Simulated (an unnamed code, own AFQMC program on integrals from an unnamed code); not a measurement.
# AlSiH (singlet): AFQMC on the coupled-cluster ladder, cc-pVDZ

Aim: compute AlSiH (singlet) with auxiliary-field quantum Monte Carlo on the same integrals as coupled cluster, and set the energies side by side.

Method: cc-pVDZ, frozen cores; program: unnamed code, Gaussian basis, and an in-house AFQMC program on its integrals; all values are calculated.

Plan: PBE (unrestricted); CCSD(T) on RHF; r2SCAN (unrestricted); CCSDT(Q) on RHF; PBE0 (unrestricted); B3LYP (unrestricted); CCSDTQ on RHF; CCSD(T) on RHF; wB97M-V (unrestricted); B2PLYP (unrestricted); CCSD(T) on RHF; PBE (unrestricted); r2SCAN (unrestricted); PBE0 (unrestricted); B3LYP (unrestricted); wB97M-V (unrestricted); B2PLYP (unrestricted); Phaseless AFQMC, CISD trial on RHF; Phaseless AFQMC, single-determinant trial on RHF; Free-projection AFQMC, CISD trial on RHF; Free-projection AFQMC, single-determinant trial on RHF; UHF; CCSD(T) on UHF; CCSDT(Q) on UHF; CCSDTQ on UHF; Phaseless AFQMC, CISD trial on UHF; Phaseless AFQMC, single-determinant trial on UHF; Phaseless AFQMC, CID trial on UHF.

5 further runs of the same task are left out: 5 that didn't finish.

## (1) What is computed

The geometry is a PBE0/def2-TZVP stationary point (not a proven minimum) of the parent state, kept for this charge and spin.

3 atoms, charge 0, spin multiplicity 1.

Atoms are counted from 1 here; the program's logs count them from 0.

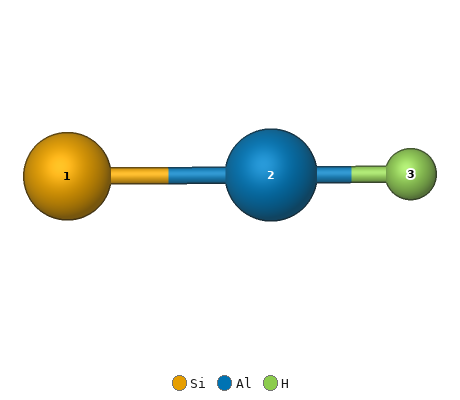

The structure; silicon amber, aluminium blue, hydrogen green; atoms are numbered from 1 in the order of the file.

Geometry (Å):

```csv
atom,x (Å),y (Å),z (Å)
Si1,0.0000,0.0000,2.0886
Al2,0.0000,0.0000,-0.2449
H3,0.0000,0.0000,-1.8437
```

## (2) PBE (unrestricted)

Input file in.yaml:

```yaml
crystal:
  periodic: [false, false, false]
  atoms:
    - {symbol: Si, position_ang: [0.000000, 0.000000, 2.088600]}
    - {symbol: Al, position_ang: [0.000000, 0.000000, -0.244867]}
    - {symbol: H, position_ang: [0.000000, 0.000000, -1.843733]}
basis:
  gaussian: {orbitals: cc-pVDZ}
magnetization: {spin_polarized: true, initial_magnetization: 0}
hamiltonian: {xc: {name: PBE}}
output: {orbitals: {seedname: orbitals}}
```

On the command line:

```
$ dft run in.yaml --threads 1 --pin off --events-out ev --progress --plain --max-ram 8192MiB --backend cpu
```

The log of the run, shortened:

```text
Functional definition: PBE
  name "PBE"
  cite "Perdew, Burke & Ernzerhof, Phys. Rev. Lett. 77, 3865 (1996) doi:10.1103/PhysRevLett.77.3865"
  parent pbe
[...]
409 factors; integrals over basis functions are off by at most 1.0e-3 eV
[...]
mean field -14479.95568710 eV, -532.1285566346 hartree, gradient 1.9e-5 eV, S^2 1.007273; 10 other end points of the search recorded, 0 dependent functions left out
reference -14479.95571929 eV, -532.1285578176 hartree; 14, 14 occupied and 27, 27 virtual orbitals, 409 factors
Total energy: -14479.95571929 eV, -532.1285578176 hartree
```

It took 4.4 s on 1 thread of AMD EPYC 7R13 (Zen 3), shared host; peak memory 1.6 GiB.

From the report: ⟨S²⟩ of the determinant 1.007 (pure singlet: 0.00). The determinant is far from a pure spin state, so its energy mixes those of several spin states (harmless only where they are near-degenerate, as at dissociation).

## (3) CCSD(T) on RHF

Edit in.yaml of step 2 so:

```diff
@@ -8,4 +8,3 @@
   gaussian: {orbitals: cc-pVDZ}
-magnetization: {spin_polarized: true, initial_magnetization: 0}
-hamiltonian: {xc: {name: PBE}}
-output: {orbitals: {seedname: orbitals}}
+magnetization: {spin_polarized: false}
+correlation: {method: ccsd_t, electrons: outside_noble_gas, hamiltonian_folder: ham}
```

On the command line:

```
$ dft run in.yaml --threads 1 --pin off --events-out ev --progress --plain --max-ram 24576MiB --backend cuda --devices 0, --max-vram 18GiB
```

The log of the run, shortened:

```text
Functional definition: HF
  name "HF"
  cite "Fock, Z. Phys. 61, 126 (1930) doi:10.1007/BF01340294"
  parent pbe
[...]
409 factors; integrals over basis functions are off by at most 1.0e-3 eV
[...]
mean field -14457.57659920 eV, -531.3061403231 hartree, gradient 1.5e-6 eV, S^2 0.000000; 7 other end points of the search recorded, 0 dependent functions left out; unrestricted orbitals would lower it
[...]
reference -14457.57659920 eV, -531.3061403231 hartree; 4, 4 occupied and 27, 27 virtual orbitals, 409 factors
second order -3.50890789 eV of doubles, -0.00000000 eV of singles
cycle   1  -4.48150032 eV  change   -5.9e-4 eV  update   4.0e-3
[...]
cycle   9  -4.48424029 eV  change    3.4e-6 eV  update   3.3e-6
perturbative correction -0.20643131 eV, -0.0075862107 hartree
Total energy: -14462.26727080 eV, -531.4785193249 hartree
```

It took 9.5 s on 1 × NVIDIA H100 80GB HBM3 with 1 thread of AMD EPYC 7R13 (Zen 3), shared host; peak host memory 1.6 GiB.

From the report: correlation -4.6907 eV; T1 0.023; largest double amplitude 0.14.

This run also writes the integrals to the folder ham.

## (4) r2SCAN (unrestricted)

Edit in.yaml of step 3 so:

```diff
@@ -8,3 +8,3 @@
   gaussian: {orbitals: cc-pVDZ}
-magnetization: {spin_polarized: false}
-correlation: {method: ccsd_t, electrons: outside_noble_gas, hamiltonian_folder: ham}
+magnetization: {spin_polarized: true, initial_magnetization: 0}
+hamiltonian: {xc: {name: r2SCAN}}
```

On the command line:

```
$ dft run in.yaml --threads 1 --pin off --events-out ev --progress --plain --max-ram 8192MiB --backend cpu
```

The log of the run, shortened:

```text
Functional definition: r2SCAN
  name "r2SCAN"
  cite "Furness, Kaplan, Ning, Perdew & Sun, J. Phys. Chem. Lett. 11, 8208 (2020) doi:10.1021/acs.jpclett.0c02405"
  cite "Furness, Kaplan, Ning, Perdew & Sun, J. Phys. Chem. Lett. 11, 9248 (2020) doi:10.1021/acs.jpclett.0c03077"
  parent r2scan
[...]
409 factors; integrals over basis functions are off by at most 1.0e-3 eV
[...]
mean field -14486.20074570 eV, -532.3580583050 hartree, gradient 1.9e-5 eV, S^2 1.014434; 11 other end points of the search recorded, 0 dependent functions left out
reference -14486.20075822 eV, -532.3580587650 hartree; 14, 14 occupied and 27, 27 virtual orbitals, 409 factors
Total energy: -14486.20075822 eV, -532.3580587650 hartree
```

Run time: 11 s. Hardware: 1 thread of AMD EPYC 7R13 (Zen 3), shared host; peak memory 1.6 GiB.

From the report: ⟨S²⟩ of the determinant 1.014 (pure singlet: 0.00). The determinant is far from a pure spin state, so its energy mixes those of several spin states (harmless only where they are near-degenerate, as at dissociation).

## (5) CCSDT(Q) on RHF

Edit in.yaml of step 4 so:

```diff
@@ -8,3 +8,3 @@
   gaussian: {orbitals: cc-pVDZ}
-magnetization: {spin_polarized: true, initial_magnetization: 0}
-hamiltonian: {xc: {name: r2SCAN}}
+magnetization: {spin_polarized: false}
+correlation: {method: ccsdt_q, electrons: outside_noble_gas}
```

On the command line:

```
$ dft run in.yaml --threads 1 --pin off --events-out ev --progress --plain --max-ram 24576MiB --backend cuda --devices 0, --max-vram 18GiB
```

The log of the run, shortened:

```text
Functional definition: HF
  name "HF"
  cite "Fock, Z. Phys. 61, 126 (1930) doi:10.1007/BF01340294"
  parent pbe
[...]
748 factors; integrals over basis functions are off by at most 2.1e-7 eV
[...]
mean field -14457.57661977 eV, -531.3061410792 hartree, gradient 1.7e-6 eV, S^2 0.000000; 7 other end points of the search recorded, 0 dependent functions left out; unrestricted orbitals would lower it
[...]
reference -14457.57661977 eV, -531.3061410792 hartree; 4, 4 occupied and 27, 27 virtual orbitals, 748 factors
second order -3.50895466 eV of doubles, -0.00000000 eV of singles
cycle   1  -4.12929461 eV  change   -6.2e-1 eV  update   1.0e-1
[...]
cycle  29  -4.79597575 eV  change   -1.3e-7 eV  update   1.8e-7
perturbative correction -0.06962650 eV, -0.0025587266 hartree
WARN: these amplitudes may be one of several solutions (largest doubles amplitude 0.64, level shift 0.00 eV)
Total energy: -14462.44222202 eV, -531.4849486639 hartree
```

It took 8.5 s on 1 × NVIDIA H100 80GB HBM3 with 1 thread of AMD EPYC 7R13 (Zen 3), shared host; peak host memory 1.6 GiB.

From the report: correlation -4.8656 eV; T1 0.023; largest double amplitude 0.64. The report flags that the cluster equations may have other roots.

## (6) PBE0 (unrestricted)

Edit in.yaml of step 5 so:

```diff
@@ -8,3 +8,4 @@
   gaussian: {orbitals: cc-pVDZ}
-magnetization: {spin_polarized: false}
-correlation: {method: ccsdt_q, electrons: outside_noble_gas}
+magnetization: {spin_polarized: true, initial_magnetization: 0}
+hamiltonian: {xc: {name: PBE0}}
+output: {orbitals: {seedname: orbitals}}
```

On the command line:

```
$ dft run in.yaml --threads 1 --pin off --events-out ev --progress --plain --max-ram 8192MiB --backend cpu
```

The log of the run, shortened:

```text
Functional definition: PBE0
  name "PBE0"
  cite "Adamo & Barone, J. Chem. Phys. 110, 6158 (1999) doi:10.1063/1.478522"
  cite "Perdew, Burke & Ernzerhof, Phys. Rev. Lett. 77, 3865 (1996) doi:10.1103/PhysRevLett.77.3865"
  parent pbe
[...]
409 factors; integrals over basis functions are off by at most 1.0e-3 eV
[...]
mean field -14481.27458577 eV, -532.1770252667 hartree, gradient 1.3e-5 eV, S^2 1.008765; 5 other end points of the search recorded, 0 dependent functions left out
reference -14481.27460960 eV, -532.1770261423 hartree; 14, 14 occupied and 27, 27 virtual orbitals, 409 factors
Total energy: -14481.27460960 eV, -532.1770261423 hartree
```

It took 4.5 s on 1 thread of AMD EPYC 7R13 (Zen 3), shared host; peak memory 1.6 GiB.

From the report: ⟨S²⟩ of the determinant 1.009 (pure singlet: 0.00). The determinant is far from a pure spin state, so its energy mixes those of several spin states (harmless only where they are near-degenerate, as at dissociation).

## (7) B3LYP (unrestricted)

Edit in.yaml of step 6 so:

```diff
@@ -9,3 +9,2 @@
 magnetization: {spin_polarized: true, initial_magnetization: 0}
-hamiltonian: {xc: {name: PBE0}}
-output: {orbitals: {seedname: orbitals}}
+hamiltonian: {xc: {name: B3LYP}}
```

Launched as before.

The log of the run, shortened:

```text
Functional definition: B3LYP
  name "B3LYP"
  cite "Stephens, Devlin, Chabalowski & Frisch, J. Phys. Chem. 98, 11623 (1994) doi:10.1021/j100096a001"
  cite "Becke, Phys. Rev. A 38, 3098 (1988) doi:10.1103/PhysRevA.38.3098"
  cite "Lee, Yang & Parr, Phys. Rev. B 37, 785 (1988) doi:10.1103/PhysRevB.37.785"
  cite "Vosko, Wilk & Nusair, Can. J. Phys. 58, 1200 (1980) doi:10.1139/p80-159"
[...]
409 factors; integrals over basis functions are off by at most 1.0e-3 eV
[...]
mean field -14488.78867468 eV, -532.4531629407 hartree, gradient 7.3e-5 eV, S^2 1.006017; 7 other end points of the search recorded, 0 dependent functions left out
reference -14488.78887261 eV, -532.4531702144 hartree; 14, 14 occupied and 27, 27 virtual orbitals, 409 factors
Total energy: -14488.78887261 eV, -532.4531702144 hartree
```

Wall time 4 s (1 thread of AMD EPYC 7R13 (Zen 3), shared host); peak memory 1.6 GiB.

From the report: ⟨S²⟩ of the determinant 1.006 (pure singlet: 0.00). The determinant is far from a pure spin state, so its energy mixes those of several spin states (harmless only where they are near-degenerate, as at dissociation).

## (8) CCSDTQ on RHF

Edit in.yaml of step 7 so:

```diff
@@ -8,3 +8,3 @@
   gaussian: {orbitals: cc-pVDZ}
-magnetization: {spin_polarized: true, initial_magnetization: 0}
-hamiltonian: {xc: {name: B3LYP}}
+magnetization: {spin_polarized: false}
+correlation: {method: ccsdtq, electrons: outside_noble_gas}
```

On the command line:

```
$ dft run in.yaml --threads 1 --pin off --events-out ev --progress --plain --max-ram 24576MiB --backend cuda --devices 0, --max-vram 18GiB
```

The log of the run, shortened:

```text
Functional definition: HF
  name "HF"
  cite "Fock, Z. Phys. 61, 126 (1930) doi:10.1007/BF01340294"
  parent pbe
[...]
748 factors; integrals over basis functions are off by at most 2.1e-7 eV
[...]
mean field -14457.57661977 eV, -531.3061410792 hartree, gradient 1.7e-6 eV, S^2 0.000000; 7 other end points of the search recorded, 0 dependent functions left out; unrestricted orbitals would lower it
[...]
reference -14457.57661977 eV, -531.3061410792 hartree; 4, 4 occupied and 27, 27 virtual orbitals, 748 factors
second order -3.50895466 eV of doubles, -0.00000000 eV of singles
cycle   1  -4.12929461 eV  change   -6.2e-1 eV  update   1.0e-1
[...]
cycle  29  -4.87213677 eV  change   -6.7e-7 eV  update   4.6e-7
WARN: these amplitudes may be one of several solutions (largest doubles amplitude 0.93, level shift 0.00 eV)
Total energy: -14462.44875654 eV, -531.4851888031 hartree
```

Wall time 9 s (1 × NVIDIA H100 80GB HBM3 with 1 thread of AMD EPYC 7R13 (Zen 3), shared host); peak host memory 1.6 GiB.

From the report: correlation -4.8721 eV; T1 0.022; largest double amplitude 0.93. The report flags that the cluster equations may have other roots.

## (9) CCSD(T) on RHF

Edit in.yaml of step 8 so:

```diff
@@ -7,4 +7,4 @@
 basis:
-  gaussian: {orbitals: cc-pVDZ}
+  gaussian: {orbitals: def2-TZVPP}
 magnetization: {spin_polarized: false}
-correlation: {method: ccsdtq, electrons: outside_noble_gas}
+correlation: {method: ccsd_t, electrons: outside_noble_gas}
```

Same command.

The log of the run, shortened:

```text
Functional definition: HF
  name "HF"
  cite "Fock, Z. Phys. 61, 126 (1930) doi:10.1007/BF01340294"
  parent pbe
[...]
580 factors; integrals over basis functions are off by at most 2.0e-3 eV
[...]
mean field -14457.78908028 eV, -531.3139488590 hartree, gradient 2.0e-6 eV, S^2 0.000000; 3 other end points of the search recorded, 0 dependent functions left out; unrestricted orbitals would lower it
[...]
reference -14457.78908028 eV, -531.3139488590 hartree; 4, 4 occupied and 84, 84 virtual orbitals, 580 factors
second order -4.30844087 eV of doubles, -0.00000000 eV of singles
cycle   1  -4.89289252 eV  change   -5.8e-1 eV  update   8.6e-2
[...]
cycle  13  -5.23870415 eV  change   -4.5e-6 eV  update   6.7e-6
perturbative correction -0.29010171 eV, -0.0106610414 hartree
Total energy: -14463.31788615 eV, -531.5171287269 hartree
```

It took 6 s on 1 × NVIDIA H100 80GB HBM3 with 1 thread of AMD EPYC 7R13 (Zen 3), shared host; peak host memory 1.6 GiB.

From the report: correlation -5.5288 eV; T1 0.020; largest double amplitude 0.13.

## (10) wB97M-V (unrestricted)

Edit in.yaml of step 9 so:

```diff
@@ -7,4 +7,5 @@
 basis:
-  gaussian: {orbitals: def2-TZVPP}
-magnetization: {spin_polarized: false}
-correlation: {method: ccsd_t, electrons: outside_noble_gas}
+  gaussian: {orbitals: cc-pVDZ}
+magnetization: {spin_polarized: true, initial_magnetization: 0}
+hamiltonian: {xc: {name: wB97M-V}}
+output: {orbitals: {seedname: orbitals}}
```

On the command line:

```
$ dft run in.yaml --threads 1 --pin off --events-out ev --progress --plain --max-ram 8192MiB --backend cpu
```

The log of the run, shortened:

```text
Functional definition: wB97M-V
  name "wB97M-V"
  cite "Mardirossian & Head-Gordon, J. Chem. Phys. 144, 214110 (2016) doi:10.1063/1.4952647"
  cite "Becke, J. Chem. Phys. 107, 8554 (1997) doi:10.1063/1.475007"
  cite "Vydrov & Van Voorhis, J. Chem. Phys. 133, 244103 (2010) doi:10.1063/1.3521275"
  # Of w^i u^j: cxij and so on, Table III.
[...]
  gx(w, u) = 1 - cx + cx01*u + cx10*w
[...]
409 factors; integrals over basis functions are off by at most 1.0e-3 eV
148 factors; integrals over basis functions are off by at most 1.9e-5 eV
[...]
mean field -14486.46272894 eV, -532.3676860116 hartree, gradient 2.2e-5 eV, S^2 1.001590; 5 other end points of the search recorded, 0 dependent functions left out
reference -14486.46276482 eV, -532.3676873301 hartree; 14, 14 occupied and 27, 27 virtual orbitals, 409 factors
Total energy: -14486.46276482 eV, -532.3676873301 hartree
```

It took 13 s on 1 thread of AMD EPYC 7R13 (Zen 3), shared host; peak memory 1.6 GiB.

From the report: ⟨S²⟩ of the determinant 1.002 (pure singlet: 0.00). The determinant is far from a pure spin state, so its energy mixes those of several spin states (harmless only where they are near-degenerate, as at dissociation).

## (11) B2PLYP (unrestricted)

Edit in.yaml of step 10 so:

```diff
@@ -9,3 +9,3 @@
 magnetization: {spin_polarized: true, initial_magnetization: 0}
-hamiltonian: {xc: {name: wB97M-V}}
-output: {orbitals: {seedname: orbitals}}
+hamiltonian: {xc: {name: B2PLYP}}
+correlation: {electrons: outside_noble_gas}
```

Launched as before.

The log of the run, shortened:

```text
Functional definition: B2PLYP
  name "B2PLYP"
  cite "Grimme, J. Chem. Phys. 124, 034108 (2006) doi:10.1063/1.2148954"
  cite "Becke, Phys. Rev. A 38, 3098 (1988) doi:10.1103/PhysRevA.38.3098"
  cite "Lee, Yang & Parr, Phys. Rev. B 37, 785 (1988) doi:10.1103/PhysRevB.37.785"
[...]
409 factors; integrals over basis functions are off by at most 1.0e-3 eV
[...]
mean field -14479.78044513 eV, -532.1221166108 hartree, gradient 1.8e-6 eV, S^2 1.009805; 6 other end points of the search recorded, 0 dependent functions left out
10 core orbitals not correlated: weight in the atoms' cores, before any rotation towards them, 1.000 or more for the frozen orbitals, at most 0.000 for the correlated occupied ones
reference -14479.78056869 eV, -532.1221211515 hartree; 4, 4 occupied and 27, 27 virtual orbitals, 409 factors
second order -4.19842799 eV of doubles, -0.00000000 eV of singles
Total energy: -14480.91414425 eV, -532.1637792849 hartree
```

Wall time 2.9 s (1 thread of AMD EPYC 7R13 (Zen 3), shared host); peak memory 1.6 GiB.

From the report: ⟨S²⟩ of the determinant 1.010 (pure singlet: 0.00). The determinant is far from a pure spin state, so its energy mixes those of several spin states (harmless only where they are near-degenerate, as at dissociation).

## (12) CCSD(T) on RHF

Input file in.yaml:

```yaml
crystal:
  periodic: [false, false, false]
  atoms:
    - {symbol: Si, position_ang: [0.000000, 0.000000, 2.088600]}
    - {symbol: Al, position_ang: [0.000000, 0.000000, -0.244867]}
    - {symbol: H, position_ang: [0.000000, 0.000000, -1.843733]}
basis:
  gaussian: {orbitals: "def2-QZVPP.json"}
magnetization: {spin_polarized: false}
correlation: {method: ccsd_t, electrons: outside_noble_gas}
```

On the command line:

```
$ dft run in.yaml --threads 1 --pin off --events-out ev --progress --plain --max-ram 24576MiB --backend cuda --devices 0, --max-vram 18GiB
```

The log of the run, shortened:

```text
Functional definition: HF
  name "HF"
  cite "Fock, Z. Phys. 61, 126 (1930) doi:10.1007/BF01340294"
  parent pbe
[...]
994 factors; integrals over basis functions are off by at most 1.2e-3 eV
[...]
mean field -14458.19502210 eV, -531.3288669457 hartree, gradient 5.8e-6 eV, S^2 0.000000; 2 other end points of the search recorded, 0 dependent functions left out; unrestricted orbitals would lower it
[...]
reference -14458.19502210 eV, -531.3288669457 hartree; 4, 4 occupied and 156, 156 virtual orbitals, 994 factors
second order -4.62632484 eV of doubles, -0.00000000 eV of singles
cycle   1  -5.11414969 eV  change   -4.9e-1 eV  update   8.5e-2
[...]
cycle  13  -5.45367067 eV  change   -5.0e-6 eV  update   6.9e-6
perturbative correction -0.31814558 eV, -0.0116916345 hartree
Total energy: -14463.96683836 eV, -531.5409772809 hartree
```

Run time: 11 s. Hardware: 1 × NVIDIA H100 80GB HBM3 with 1 thread of AMD EPYC 7R13 (Zen 3), shared host; peak host memory 1.6 GiB.

From the report: correlation -5.7718 eV; T1 0.021; largest double amplitude 0.12.

## (13) PBE (unrestricted)

Input file in.yaml:

```yaml
crystal:
  periodic: [false, false, false]
  atoms:
    - {symbol: Si, position_ang: [0.000000, 0.000000, 2.088600]}
    - {symbol: Al, position_ang: [0.000000, 0.000000, -0.244867]}
    - {symbol: H, position_ang: [0.000000, 0.000000, -1.843733]}
basis:
  gaussian: {orbitals: def2-TZVP}
magnetization: {spin_polarized: true, initial_magnetization: 0}
hamiltonian: {xc: {name: PBE}}
output: {orbitals: {seedname: orbitals}}
```

On the command line:

```
$ dft run in.yaml --threads 1 --pin off --events-out ev --progress --plain --max-ram 8192MiB --backend cpu
```

The log of the run, shortened:

```text
Functional definition: PBE
  name "PBE"
  cite "Perdew, Burke & Ernzerhof, Phys. Rev. Lett. 77, 3865 (1996) doi:10.1103/PhysRevLett.77.3865"
  parent pbe
[...]
555 factors; their error is unknown
[...]
mean field -14480.34633147 eV, -532.1429125503 hartree, gradient 8.1e-6 eV, S^2 1.010475; 11 other end points of the search recorded, 0 dependent functions left out
reference -14480.34636548 eV, -532.1429138002 hartree; 14, 14 occupied and 66, 66 virtual orbitals, 555 factors
Total energy: -14480.34636548 eV, -532.1429138002 hartree
```

Wall time 9.5 s (1 thread of AMD EPYC 7R13 (Zen 3), shared host); peak memory 1.6 GiB.

From the report: ⟨S²⟩ of the determinant 1.010 (pure singlet: 0.00). The determinant is far from a pure spin state, so its energy mixes those of several spin states (harmless only where they are near-degenerate, as at dissociation).

## (14) r2SCAN (unrestricted)

Edit in.yaml of step 13 so:

```diff
@@ -9,3 +9,2 @@
 magnetization: {spin_polarized: true, initial_magnetization: 0}
-hamiltonian: {xc: {name: PBE}}
-output: {orbitals: {seedname: orbitals}}
+hamiltonian: {xc: {name: r2SCAN}}
```

The command is unchanged.

The log of the run, shortened:

```text
Functional definition: r2SCAN
  name "r2SCAN"
  cite "Furness, Kaplan, Ning, Perdew & Sun, J. Phys. Chem. Lett. 11, 8208 (2020) doi:10.1021/acs.jpclett.0c02405"
  cite "Furness, Kaplan, Ning, Perdew & Sun, J. Phys. Chem. Lett. 11, 9248 (2020) doi:10.1021/acs.jpclett.0c03077"
  parent r2scan
[...]
555 factors; their error is unknown
[...]
mean field -14486.54404346 eV, -532.3706742650 hartree, gradient 3.6e-5 eV, S^2 1.021775; 8 other end points of the search recorded, 0 dependent functions left out
reference -14486.54405733 eV, -532.3706747747 hartree; 14, 14 occupied and 66, 66 virtual orbitals, 555 factors
Total energy: -14486.54405733 eV, -532.3706747747 hartree
```

Wall time 15 s (1 thread of AMD EPYC 7R13 (Zen 3), shared host); peak memory 1.6 GiB.

From the report: ⟨S²⟩ of the determinant 1.022 (pure singlet: 0.00). The determinant is far from a pure spin state, so its energy mixes those of several spin states (harmless only where they are near-degenerate, as at dissociation).

[end of part 1 of 3]
